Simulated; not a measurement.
# Magnetic state of FePt3 (Isoferroplatinum) from several starts

A self-consistent run ends on one state, which hangs on the start. Several orders of FePt3 (Isoferroplatinum) are therefore started and their energies compared.

Calculated with an electronic-structure code; PBE; plane-wave spin-polarised DFT, collinear, PAW, self-consistent single point; PAW set soft_1.

### Step 1. The structure

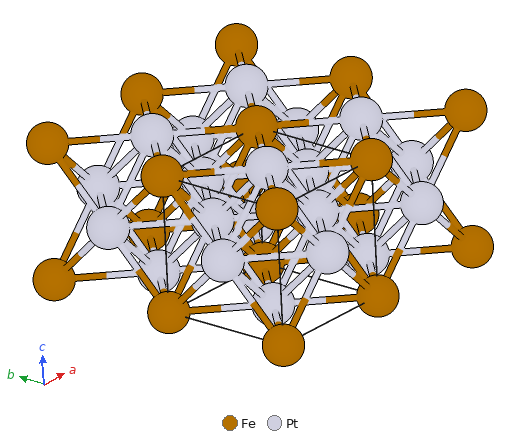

Start, viewed from a free direction; iron orange, platinum light grey. 2×2×1 cells are drawn. Some periodic images of atoms are drawn too.

### Step 2. Order 1, typed as ferro +

The density is converged from the given moments; the state reached depends on that start.

All moments start parallel, the simplest order.

File input.yaml:

```yaml
crystal:
  lattice:
    - [3.864, 0.0, 0.0]
    - [0.0, 3.864, 0.0]
    - [0.0, 0.0, 3.864]
  atoms:
    - { symbol: Fe, position: [0.0, 0.0, 0.0], spin: 2.8 }
    - { symbol: Pt, position: [0.0, 0.5, 0.5] }
    - { symbol: Pt, position: [0.5, 0.0, 0.5] }
    - { symbol: Pt, position: [0.5, 0.5, 0.0] }
magnetization:
  spin_polarized: true
kpoints:
  mp_grid: { grid: [8, 8, 8] }
hamiltonian:
  xc: pbe
  pseudopotentials: { kind: paw, paw: { folder: soft_1 } }
scf:
  occupations: { method: fermi_dirac, width: 0.05 }
  lower_state_search: "off"
checkpoint:
  write: ground.run
  compress: false
  write_wavefunctions: false
  write_every: 100000
```

Launch:

```sh
$ dft run input.yaml --threads 4 --pin off --max-ram 8192MiB --backend cpu --events-out ev --progress --plain --runs-dir out
```

Numbers of over 12 decimals in the logs are rounded to 6 here.

What it wrote:

```text
Engine: dft, x86_64-unknown-linux-gnu
Pseudopotentials: kind: paw
Pseudopotential: Fe, paw, valence charge 16, recommended cutoff 420 eV (normal), soft_1/Fe.paw
Pseudopotential: Pt, paw, valence charge 18, recommended cutoff 420 eV (normal), soft_1/Pt.paw
Functional definition: PBE
  parameter kappa = 0.804
  parameter beta = 0.066725
  exchange = pbe_x(kappa = kappa, mu = beta*pi^2/3)
  correlation = pbe_c(beta = beta)
Crystal: 4 atoms, lattice volume = 57.691 Å³
Basis set: ecut = 420 eV, 1141 PW (Γ)
Bands: 44, of which v1, the nominal top of the filled ones, is band 35 counted from 1 (34 counted from 0)
Symmetry: 48 space group operations
Space group: Pm-3m (ITA 221), of the structure as read, at distance tolerance 3.9e-5 Å
Magnetic group: BNS 221.92 (UNI 1594), of the structure as read, at distance tolerance 3.9e-5 Å
k-points: 35 of 512
Non-local potential: Fe, projectors of the file, l = 0: 3, l = 1: 2, l = 2: 3, l = 3: 1
Non-local potential: Pt, projectors of the file, l = 0: 3, l = 1: 2, l = 2: 2, l = 3: 1
PAW form: soft (Blöchl's): semilocal exchange-correlation on the pseudo side does not see the compensation charge
PAW one-centre angular grid: Fe, 590 points (default); XC on 64 Gauss nodes
PAW one-centre angular grid: Pt, 590 points (default); XC on 64 Gauss nodes
Initial density: superposition of atomic densities (chi_scale 0.1, normalization cell)
Starting moments: Σ|m| = 2.8 μB on 1 of 4 sites
Initial wavefunctions: pseudopotential atomic-orbital guess
Functional: x = pbe(κ = 0.804, μ = 0.219515), c = pbe(β = 0.066725)
SCF iter   1: F=—  HF=-42060.002405 eV  |F-HF|=—  |Δ(HF+E_count)|=         —  Δρ=2.16e-1 (↑7.62e-2 ↓2.16e-1)  dr2=6.57e1  dr2_m=3.41e0  M=1.742 μB ∫|m|=1.785 μB  β_m=0.30  ethr=3.10e-3  ⟨swp⟩=5.6  Hψ=9984  notcnv=0  defer=12
preconditioner: auto → Kerker (q_TF=auto, 2.818 Å⁻¹)  [metal: Δε(μ)=0.004 eV  Ē_g=8.573 eV  σ=0.050 eV  W_gap=0.02  n_scr=26 (ndim 8)  ℏωp=30.1 eV  f_vac=0.000  D(μ)=5.69/eV (n_scr^D=80)]
spin=Collinear: Kerker preconditioning applied to the charge; magnetization (m = ρ↑ − ρ↓) channel mixes plain (no charge-response kernel on spin).
SCF iter   2: F=—  HF=-42059.298946 eV  |F-HF|=—  |Δ(HF+E_count)|=   7.03e-1  Δρ=1.74e-1 (↑1.09e-1 ↓1.74e-1)  dr2=4.38e1  dr2_m=7.94e-1  M=3.836 μB ∫|m|=3.845 μB  β_m=1.00  ethr=3.10e-3  ⟨swp⟩=3.2  Hψ=6939  notcnv=0  defer=131
SCF iter   3: F=—  HF=-42055.325862 eV  |F-HF|=—  |Δ(HF+E_count)|=    3.97e0  Δρ=4.17e-2 (↑2.02e-2 ↓4.17e-2)  dr2=1.53e0  dr2_m=8.52e-2  M=3.891 μB ∫|m|=3.974 μB  β_m=1.00  ethr=3.10e-3  ⟨swp⟩=3.0  Hψ=6705  notcnv=0  defer=104
SCF iter   4: F=—  HF=-42055.627263 eV  |F-HF|=—  |Δ(HF+E_count)|=   3.01e-1  Δρ=1.03e-1 (↑2.80e-2 ↓1.03e-1)  dr2=1.13e1  dr2_m=8.73e-1  M=3.001 μB ∫|m|=3.162 μB  β_m=0.30  ethr=2.19e-3  ⟨swp⟩=2.3  Hψ=6325  notcnv=0  defer=112
SCF iter   5: F=—  HF=-42055.320793 eV  |F-HF|=—  |Δ(HF+E_count)|=   3.06e-1  Δρ=6.86e-2 (↑1.46e-2 ↓6.86e-2)  dr2=3.47e0  dr2_m=6.69e-1  M=4.303 μB ∫|m|=4.422 μB  β_m=1.00  ethr=2.19e-3  ⟨swp⟩=2.5  Hψ=5563  notcnv=0  defer=113
SCF iter   6: F=—  HF=-42055.050400 eV  |F-HF|=—  |Δ(HF+E_count)|=   2.70e-1  Δρ=1.46e-2 (↑1.46e-2 ↓1.13e-2)  dr2=3.43e-2  dr2_m=7.90e-2  M=4.063 μB ∫|m|=4.209 μB  β_m=0.30  ethr=2.19e-3  ⟨swp⟩=2.0  Hψ=3926  notcnv=0  defer=117
SCF iter   7: F=—  HF=-42055.224716 eV  |F-HF|=—  |Δ(HF+E_count)|=   1.74e-1  Δρ=1.81e-2 (↑1.30e-2 ↓1.81e-2)  dr2=7.43e-1  dr2_m=6.47e-3  M=4.307 μB ∫|m|=4.451 μB  β_m=1.00  ethr=4.89e-5  ⟨swp⟩=2.1  Hψ=5484  notcnv=0  defer=118
SCF iter   8: F=—  HF=-42055.269735 eV  |F-HF|=—  |Δ(HF+E_count)|=   4.50e-2  Δρ=1.14e-2 (↑1.14e-2 ↓8.88e-3)  dr2=3.25e-1  dr2_m=1.11e-3  M=4.291 μB ∫|m|=4.446 μB  β_m=0.30  ethr=4.89e-5  ⟨swp⟩=1.6  Hψ=3642  notcnv=0  defer=118
SCF iter   9: F=—  HF=-42055.301139 eV  |F-HF|=—  |Δ(HF+E_count)|=   3.14e-2  Δρ=8.99e-3 (↑7.00e-3 ↓8.99e-3)  dr2=6.62e-3  dr2_m=3.35e-2  M=4.142 μB ∫|m|=4.306 μB  β_m=0.30  ethr=4.89e-5  ⟨swp⟩=2.0  Hψ=5148  notcnv=0  defer=118
SCF iter  10: F=—  HF=-42055.324642 eV  |F-HF|=—  |Δ(HF+E_count)|=   2.35e-2  Δρ=4.93e-3 (↑4.01e-3 ↓4.93e-3)  dr2=6.64e-4  dr2_m=1.05e-2  M=4.166 μB ∫|m|=4.331 μB  β_m=1.00  ethr=9.46e-6  ⟨swp⟩=2.0  Hψ=5608  notcnv=0  defer=118
[...]
spin-set hold released at iteration 14 (site moments contracting): the magnetisation degrees of freedom join the quasi-Newton model from the next iteration; the mixer history was flushed
[...]
SCF iter  18: F=—  HF=-42055.348533 eV  |F-HF|=—  |Δ(HF+E_count)|=   2.37e-4  Δρ=1.01e-4 (↑7.63e-5 ↓1.01e-4)  dr2=1.67e-6  dr2_m=3.51e-6  M=4.216 μB ∫|m|=4.392 μB  β_m=0.81  ethr=1.29e-8  ⟨swp⟩=2.0  Hψ=5277  notcnv=0  defer=118
SCF iter  19: F=—  HF=-42055.348537 eV  |F-HF|=—  |Δ(HF+E_count)|=   3.87e-6  Δρ=1.04e-4 (↑1.54e-5 ↓1.04e-4)  dr2=9.25e-6  dr2_m=1.10e-6  M=4.216 μB ∫|m|=4.392 μB  β_m=0.90  ethr=2.39e-9  ⟨swp⟩=2.0  Hψ=5175  notcnv=0  defer=118
SCF iter  20: F=—  HF=-42055.348537 eV  |F-HF|=—  |Δ(HF+E_count)|=   1.88e-7  Δρ=1.65e-5 (↑9.17e-6 ↓1.65e-5)  dr2=3.49e-7  dr2_m=3.48e-8  M=4.217 μB ∫|m|=4.394 μB  β_m=0.95  ethr=2.39e-9  ⟨swp⟩=1.9  Hψ=3373  notcnv=0  defer=118
iter 21 met the thresholds in force, and the SCF goes on: an eigenvalue changes by 1.64 meV, over its tolerance of 0.50 meV (output.eigenvalues, Limitations)
SCF iter  21: F=-42055.348537 eV  HF=-42055.348537 eV  |F-HF|=7.06e-8  |Δ(HF+E_count)|=   1.20e-8  Δρ=6.50e-6 (↑4.58e-6 ↓6.50e-6)  dr2=6.58e-8  dr2_m=3.81e-9  M=4.217 μB ∫|m|=4.394 μB  β_m=0.71  ethr=1.43e-10  ⟨swp⟩=1.1  Hψ=6328  notcnv=0
iter 22 met the thresholds in force, and the SCF goes on: an eigenvalue changes by 1.01 meV, over its tolerance of 0.50 meV (output.eigenvalues, Limitations)
SCF iter  22: F=-42055.348537 eV  HF=-42055.348537 eV  |F-HF|=2.58e-8  |Δ(HF+E_count)|=  9.53e-10  Δρ=6.05e-6 (↑7.12e-7 ↓6.05e-6)  dr2=2.92e-8  dr2_m=4.36e-9  M=4.217 μB ∫|m|=4.394 μB  β_m=1.00  ethr=9.39e-11  ⟨swp⟩=1.1  Hψ=6559  notcnv=0
Mixer restart at iter 22: flushing history
SCF iter  23: F=-42055.348526 eV  HF=-42055.348537 eV  |F-HF|=1.11e-5  |Δ(HF+E_count)|=   5.11e-7  Δρ=1.04e-4 (↑2.55e-5 ↓1.04e-4)  dr2=1.16e-5  dr2_m=1.02e-6  M=4.218 μB ∫|m|=4.395 μB  β_m=1.00  ethr=4.18e-11  ⟨swp⟩=2.4  Hψ=5305  notcnv=0  defer=119  κ⁻¹=1.0e0(r=1)
SCF iter  24: F=-42055.348537 eV  HF=-42055.348537 eV  |F-HF|=1.31e-8  |Δ(HF+E_count)|=   5.11e-7  Δρ=3.70e-6 (↑8.31e-7 ↓3.70e-6)  dr2=1.48e-8  dr2_m=1.59e-9  M=4.217 μB ∫|m|=4.394 μB  ethr=4.18e-11  ⟨swp⟩=1.0  Hψ=8658  notcnv=0
SCF 1 converged in 24 iterations: F = -42055.348537 eV  dr2 = 1.48e-8
  greatest PAW one-centre occupation: 1.001 electrons in one spin orbital (limit 2), on the Fe atom at site 0 (counted from 0), in its partial waves of l = 1
SCF converged after 24 iterations
an eigenvalue changed by more than its tolerance at an iteration that met the thresholds in force, so the SCF went on 2 times, its first undamped step at iteration 22: the last check found none over its tolerance
Magnetization: 4.2170 μB (37.1085 up, 32.8915 down)
Absolute magnetization: 4.3943 μB (∫|ρ↑−ρ↓|, with the PAW one-centre terms)
Spin contamination: 0.1144 ħ² per cell (⟨S²⟩ above its minimum at these occupations)
Per-site moments (μB) at R_I (Å): [(3.238648, 1.127057), (0.344583, 1.127057), (0.344583, 1.127057), (0.344583, 1.127057)]
Free energy (F): -42055.348537 eV
Harris-Foulkes:  -42055.348537 eV  (|F-HF|=1.31e-8)
Internal energy: -42055.310190 eV  (E = F + TS)
E sigma→0 (E₀):  -42055.329363 eV
Entropy (-TS):   -0.038347 eV (-9.587 meV/atom)
Fermi energy:    22.302302 eV
--- Per-component energies (eV) ---
  E_band       = -624.769313
  E_kinetic    = 2117.894553
  E_local      = -6502.215217  (includes V_loc(G=0)·N_el)
  E_nonlocal   = 903.446057
  E_hartree    = 2545.943176
  E_xc         = -807.994873
  E_vxc        = -956.796783  (∫ρ·V_xc dr)
  E_paw        = -29834.593998  (= ΣΔE_a)
  E_vpaw       = -1278.985597  (= ΣTr[D̂ρ^β])
  E_aug_tail   = 0.002523  (compensation charges beyond the density's cutoff)
  E_ewald      = -10477.792411
  E_smearing   = -0.038347  (= −TS)
  E_closure    = -0.000000  (closes the sum)
  Σ components = -42055.348537   (vs F -42055.348537, Δ=0.00e0)
```

Elapsed: 14 s, on 4 threads of Intel Xeon Platinum 8488C (Sapphire Rapids), shared host; peak memory 0.52 GiB; 25 s of CPU time.

The column dr2 measures how far the density is from self-consistency, as an energy; F and HF (Harris–Foulkes) agree once it is small.

Site moment by atom:

```csv
atom,site moment (μB)
Fe1,3.24
Pt2,0.34
Pt3,0.34
Pt4,0.34
```

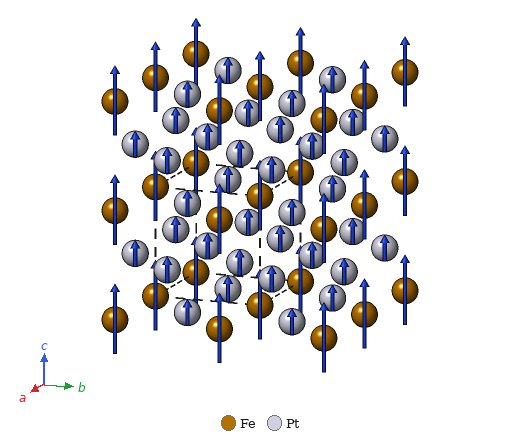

Site moment as arrows, the longest 3.24 μB. Up and down stand for the sign. Arrows give size and sign along the axis of quantisation, drawn up and down the page. Each arrow also spans its atom, so small moments look longer than they are. 2×2×2 cells are drawn. Some periodic images of atoms are drawn too.

The run ends ferromagnetic, with moments up to 3.24 μB.

### Step 3. Run 2 (antiferro q=(0,1/2,1/2) +−)

Wavevectors q are in fractions of the reciprocal vectors of the first cell as typed.

Now an order with opposed moments, at the same cutoff and smearing.

The cell is doubled to 8 atoms to hold this order.

input.yaml, the sections that differ from step 2:

```yaml
crystal:
  lattice:
    - [3.864, 0.0, 0.0]
    - [0.0, 7.728, 0.0]
    - [0.0, 3.864, 3.864]
  atoms:
    - { symbol: Fe, position: [0.0, 0.0, 0.0], spin: 2.8 }
    - { symbol: Fe, position: [0.0, 0.5, 0.0], spin: -2.8 }
    - { symbol: Pt, position: [0.0, 0.0, 0.5] }
    - { symbol: Pt, position: [0.0, 0.5, 0.5] }
    - { symbol: Pt, position: [0.5, 0.75, 0.5] }
    - { symbol: Pt, position: [0.5, 0.25, 0.5] }
    - { symbol: Pt, position: [0.5, 0.25, 0.0] }
    - { symbol: Pt, position: [0.5, 0.75, 0.0] }
kpoints:
  mp_grid: { grid: [8, 4, 8] }
# magnetization, hamiltonian, scf, checkpoint: as in step 2
```

What it wrote:

```text
[...]
Crystal: 8 atoms, lattice volume = 115.383 Å³
Basis set: ecut = 420 eV, 2273 PW (Γ)
Bands: 88, of which v1, the nominal top of the filled ones, is band 70 counted from 1 (69 counted from 0)
Symmetry: 16 space group operations
[...]
k-points: 45 of 256
[...]
Starting moments: Σ|m| = 5.6 μB on 2 of 8 sites
Starting magnetic order: antiferromagnet; a translation exchanges its spin sublattices: spin-degenerate at every k-point
[...]
SCF iter   1: F=—  HF=-84119.909241 eV  |F-HF|=—  |Δ(HF+E_count)|=         —  Δρ=1.64e-1 (↑1.64e-1 ↓1.64e-1)  dr2=1.34e2  dr2_m=7.17e0  M=0.000 μB ∫|m|=2.290 μB  β_m=0.30  ethr=3.10e-3  ⟨swp⟩=5.0  Hψ=12265  notcnv=0  defer=89
[...]
SCF iter  16: F=—  HF=-84110.889748 eV  |F-HF|=—  |Δ(HF+E_count)|=   1.13e-3  Δρ=1.50e-4 (↑1.50e-4 ↓1.50e-4)  dr2=3.57e-5  dr2_m=1.93e-5  M=0.000 μB ∫|m|=7.040 μB  β_m=0.30  ethr=5.78e-8  ⟨swp⟩=2.0  Hψ=6509  notcnv=0  defer=303
[...]
spin-set hold released at iteration 16 (settled: charge residual and site-moment steps within their bounds): the magnetisation degrees of freedom join the quasi-Newton model from the next iteration; the mixer history was flushed
SCF iter  17: F=—  HF=-84110.890459 eV  |F-HF|=—  |Δ(HF+E_count)|=   7.11e-4  Δρ=2.05e-4 (↑2.05e-4 ↓2.05e-4)  dr2=2.02e-5  dr2_m=4.23e-5  M=0.000 μB ∫|m|=7.043 μB  β_m=0.65  ethr=2.55e-8  ⟨swp⟩=2.0  Hψ=6500  notcnv=0  defer=303
[...]
SCF iter  22: F=-84110.891246 eV  HF=-84110.891246 eV  |F-HF|=8.50e-8  |Δ(HF+E_count)|=   1.77e-8  Δρ=4.01e-6 (↑4.01e-6 ↓4.01e-6)  dr2=9.93e-8  dr2_m=2.97e-9  M=0.000 μB ∫|m|=7.055 μB  ethr=7.14e-11  ⟨swp⟩=2.2  Hψ=7042  notcnv=0
SCF 1 converged in 22 iterations: F = -84110.891246 eV  dr2 = 9.93e-8
[...]
SCF converged after 22 iterations
Magnetization: 0.0000 μB (70.0000 up, 70.0000 down)
Absolute magnetization: 7.0812 μB (∫|ρ↑−ρ↓|, with the PAW one-centre terms)
[...]
Per-site moments (μB) at R_I (Å): [(3.257390, 1.127057), (-3.257390, 1.127057), (-1.3873612586722925e-16, 1.127057), (1.4178094461481244e-16, 1.127057), (6.83581253693667e-16, 1.127057), (-6.748071164653181e-16, 1.127057), (-8.822037675222569e-16, 1.127057), (8.927238260148999e-16, 1.127057)]
Free energy (F): -84110.891246 eV
[...]
Internal energy: -84110.839658 eV  (E = F + TS)
E sigma→0 (E₀):  -84110.865452 eV
Entropy (-TS):   -0.051589 eV (-6.449 meV/atom)
Fermi energy:    22.227323 eV
[...]
```

It took 13 s on 4 threads; peak memory 0.96 GiB.

Site moment by atom:

```csv
atom,site moment (μB)
Fe1,3.26
Fe2,-3.26
Pt3,0.00
Pt4,0.00
Pt5,0.00
Pt6,0.00
Pt7,0.00
Pt8,0.00
```

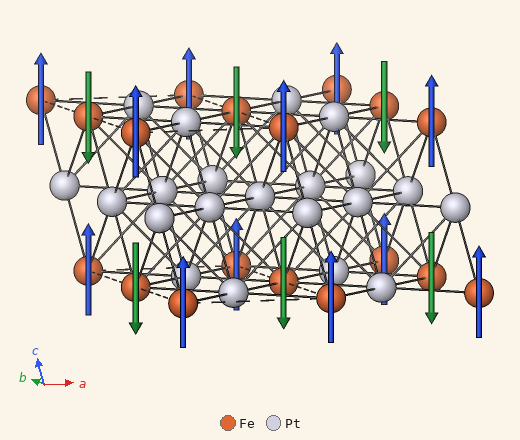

Site moment as arrows, the longest 3.26 μB. Up and down stand for the sign. Arrows give size and sign along the axis of quantisation, drawn up and down the page. The two directions have two colours. 2×1×1 cells are drawn. Some periodic images of atoms are drawn too.

The run ends antiferromagnetic, with moments up to 3.26 μB, 24.3 meV an atom below the first run in free energy.

(Part 1 of 2 ends here.)

[Logs and program files are shortened in this print: banners, set-up blocks, solver, clock and traceback lines can be left out without a mark of their own.]

[Logs are printed without paths, hosts, clocks, repeated set-up lines and the standing remarks that a program may print on its own settings, such as how far it seeks lower states.]

[Hosts, paths, dates, database ids (printed as entryN), source tags and the programs' standing remarks are cut or masked in the printed files.]

[Where a cell is said to come from a database of computed structures, the database is the Materials Project.]
